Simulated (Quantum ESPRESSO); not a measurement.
## TlBr (Pm-3m): the LO frequency by hand

Wanted: the LO mode of TlBr (Pm-3m) from the TO mode and the field response.

Program: Quantum ESPRESSO 7.5. Level of theory: DFT LDA, scalar-relativistic, plane waves, PseudoDojo norm-conserving pseudopotentials. Results are calculated unless marked as measured.

## 1. The relaxed structure

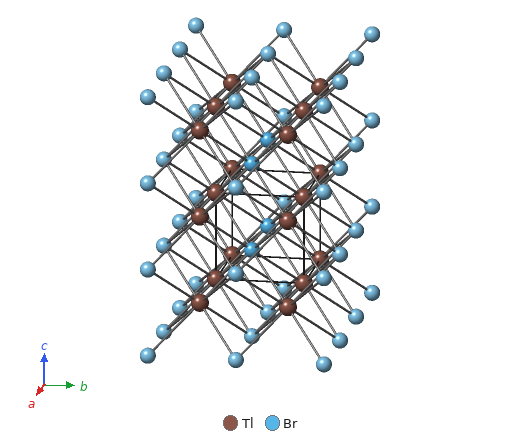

The cell as given, slightly off an axis (thallium brown, bromine blue). 2×1×2 cells are drawn. Some periodic images of atoms are drawn too.

This is the cell after its relaxation at this level of theory, not the database cell from which that began.

## 2. What the response run gave

A linear-response run on the relaxed cell, with the response to an electric field; only its zone-centre results are used. Cutoff 62 Ry, k mesh 6×6×6.

What it wrote:

```text
[banners, grids, parts of the stress and lines that vanish by symmetry left out]
Program PHONON v.7.5
     Reading xml data from directory:

[...]
Exchange-correlation= PW
                           (   1   4   0   0   0   0   0)
[...]
kinetic-energy cut-off    =      62.0000  Ry
     charge density cut-off    =     248.0000  Ry
     convergence threshold     =      1.0E-18
[...]
Exchange-correlation= PW
                           (   1   4   0   0   0   0   0)
[...]
q = (   0.0000000   0.0000000   0.0000000 )
     49 Sym.Ops. (with q -> -q+G )
     G cutoff =  330.5469  (  25269 G-vectors)     FFT grid: ( 40, 40, 40)
     number of k points=    20
[...]
Mode symmetry, O_h (m-3m)  point group:
[...]
Dielectric constant
[...]
End of electric fields calculation
          Dielectric constant in cartesian axis
          (       7.764211991       0.000000000       0.000000000 )
          (       0.000000000       7.764211991       0.000000000 )
          (       0.000000000       0.000000000       7.764211991 )
          Effective charges (d Force / dE) in cartesian axis without acoustic sum rule applied (asr)
           atom    1  Tl    Mean Z*:        2.18682
      Ex  (        2.18682        0.00000        0.00000 )
      Ey  (        0.00000        2.18682        0.00000 )
      Ez  (        0.00000        0.00000        2.18682 )
           atom    2  Br    Mean Z*:       -2.23149
      Ex  (       -2.23149        0.00000        0.00000 )
      Ey  (        0.00000       -2.23149        0.00000 )
      Ez  (        0.00000        0.00000       -2.23149 )
          Effective charges Sum: Mean:       -0.04467
[...]
Effective charges (d Force / dE) in cartesian axis with asr applied:
           atom    1  Tl    Mean Z*:        2.20916
[...]
atom    2  Br    Mean Z*:       -2.20916
[...]
Representation #   1 modes #   1   2   3
[...]
End of self-consistent calculation
     Convergence has been achieved
     Representation #   2 modes #   4   5   6
[...]
End of self-consistent calculation
     Convergence has been achieved
[...]
Dielectric constant in cartesian axis
          (       7.764211991       0.000000000       0.000000000 )
          (       0.000000000       7.764211991       0.000000000 )
          (       0.000000000       0.000000000       7.764211991 )
          Effective charges (d Force / dE) in cartesian axis without acoustic sum rule applied (asr)
           atom    1  Tl    Mean Z*:        2.18682
      Ex  (        2.18682        0.00000        0.00000 )
      Ey  (        0.00000        2.18682        0.00000 )
      Ez  (        0.00000        0.00000        2.18682 )
           atom    2  Br    Mean Z*:       -2.23149
      Ex  (       -2.23149        0.00000        0.00000 )
      Ey  (        0.00000       -2.23149        0.00000 )
      Ez  (        0.00000        0.00000       -2.23149 )
          Effective charges Sum: Mean:       -0.04467
[...]
Effective charges (d Force / dE) in cartesian axis with asr applied:
           atom    1  Tl    Mean Z*:        2.20916
[...]
atom    2  Br    Mean Z*:       -2.20916
[...]
q = (    0.000000000   0.000000000   0.000000000 )
[...]
freq (    1) =      -0.043344 [THz] =      -1.445806 [cm-1]
     freq (    2) =      -0.043344 [THz] =      -1.445806 [cm-1]
     freq (    3) =      -0.043344 [THz] =      -1.445806 [cm-1]
     freq (    4) =       1.413858 [THz] =      47.161215 [cm-1]
     freq (    5) =       1.413858 [THz] =      47.161215 [cm-1]
     freq (    6) =       1.413858 [THz] =      47.161215 [cm-1]
[...]
Mode symmetry, O_h (m-3m)  point group:
     freq (   1-   3) =         -1.4  [cm-1]   --> T_1u G_15  G_4- I
     freq (   4-   6) =         47.2  [cm-1]   --> T_1u G_15  G_4- I

   JOB DONE.
```

```tsv
quantity	value
cell volume Ω (Å³)	56.561
mass of Tl (u)	204.380
mass of Br (u)	79.904
Born charge of Tl, raw (e)	2.187
Born charge of Br, raw (e)	-2.232
ε∞	7.764
ω(TO) after the sum rule (cm⁻¹)	47.2
```

## 3. The calculation

The charges must sum to zero over the cell; taking off their mean, -0.022 e, leaves Z* = 2.209 e on Tl. In the polar mode Tl moves against Br, so the reduced mass is μ = 204.38 × 79.90 / 284.28 = 57.445 u.

A longitudinal wave builds up a field that adds to the restoring force: ω(LO)² = ω(TO)² + 4π Z*² / (μ Ω ε∞), in Hartree atomic units. With μ = 104716 electron masses and Ω = 381.69 bohr³ the second term is 1.9762e-07 Ha², or 9519 cm⁻² (1 Ha = 219474.6 cm⁻¹).

So ω(LO) = √(2225 + 9519) = 108.4 cm⁻¹, and by the Lyddane-Sachs-Teller relation ε₀ = ε∞ (ω(LO)/ω(TO))² = 40.98.

## 4. Check against the program

The analysis program adds the same non-analytic term to the full matrix, here for q along (1 0 0).

What it wrote:

```text
[banner, memory and clock lines left out]
Program DYNMAT v.7.5

     Reading Dynamical Matrix from file g.dyn
     ...Force constants read
     ...epsilon and Z* read

     Polarizability (A^3 units)
     multiply by 0.307244 for Clausius-Mossotti correction
        30.445459    0.000000    0.000000
         0.000000   30.445459    0.000000
         0.000000    0.000000   30.445459

     IR activities are in (D/A)^2/amu units

# mode   [cm-1]    [THz]      IR
    1     -0.00   -0.0000    0.0000
    2     -0.00   -0.0000    0.0000
    3      0.00    0.0000    0.0000
    4     47.17    1.4142    1.9601
    5     47.17    1.4142    1.9601
    6    108.37    3.2489    1.9601
```

ε₀ comes from the program's run without a direction of q.

```tsv
quantity	by hand	program
ω(LO) (cm⁻¹)	108.4	108.4
ε₀	40.98	40.98
```

## 5. Summary of results

| Property | Result |
| --- | --- |
| TO mode | 47.17 cm⁻¹ |
| LO mode | 108.4 cm⁻¹ |
| static dielectric constant | 40.98 |

In words: The LO mode of TlBr (Pm-3m) lies at 108 cm⁻¹, 61 cm⁻¹ above the TO mode; the formula meets the program within 0.1 cm⁻¹, as it must for a cubic crystal with one polar mode. ω(LO)² − ω(TO)² goes with Z*²/ε∞: an error of 5 % in ε∞ would move the LO mode by 2.1 cm⁻¹, and semilocal functionals tend to overestimate ε∞. The raw charges miss their sum by 0.045 e, a sign that the k mesh is short for the field response, so ε∞ may be some per cent too high. These are harmonic values at zero temperature, at the volume of this functional, for the structure held cubic; stability elsewhere in the zone is no part of this calculation.

Wall times in the study that this comes from, which may hold more runs than are used here (LDA, TlBr, 2 atoms, k-mesh 6×6×6, cutoff 62 Ry), on shared hosts:

| program | run | hardware | runs | wall time |
| --- | --- | --- | --- | --- |
| Quantum ESPRESSO's pw.x | SCF | 4 MPI ranks of Intel Xeon at 2.50GHz (Skylake/Cascade Lake) | 1 | 16 s |
| Quantum ESPRESSO's ph.x | phonons by linear response | 4 MPI ranks of Intel Xeon at 2.50GHz (Skylake/Cascade Lake) | 1 | 3.3 min |
| Quantum ESPRESSO's dynmat.x | zone-centre modes, IR and Raman | 1 thread of Intel Xeon at 2.50GHz (Skylake/Cascade Lake) | 2 | 0.76 to 0.81 s each |

Each time is that of one step. Some steps read the files of earlier runs, which need not all be listed here.

[Host names and launcher messages were left out of these logs when they were recorded.]

[Logs are printed without paths, hosts, clocks, repeated set-up lines and the standing remarks that a program may print on its own settings, such as how far it seeks lower states.]

[Hosts, paths, dates, database ids (printed as entryN), source tags and the programs' standing remarks are cut or masked in the printed files.]
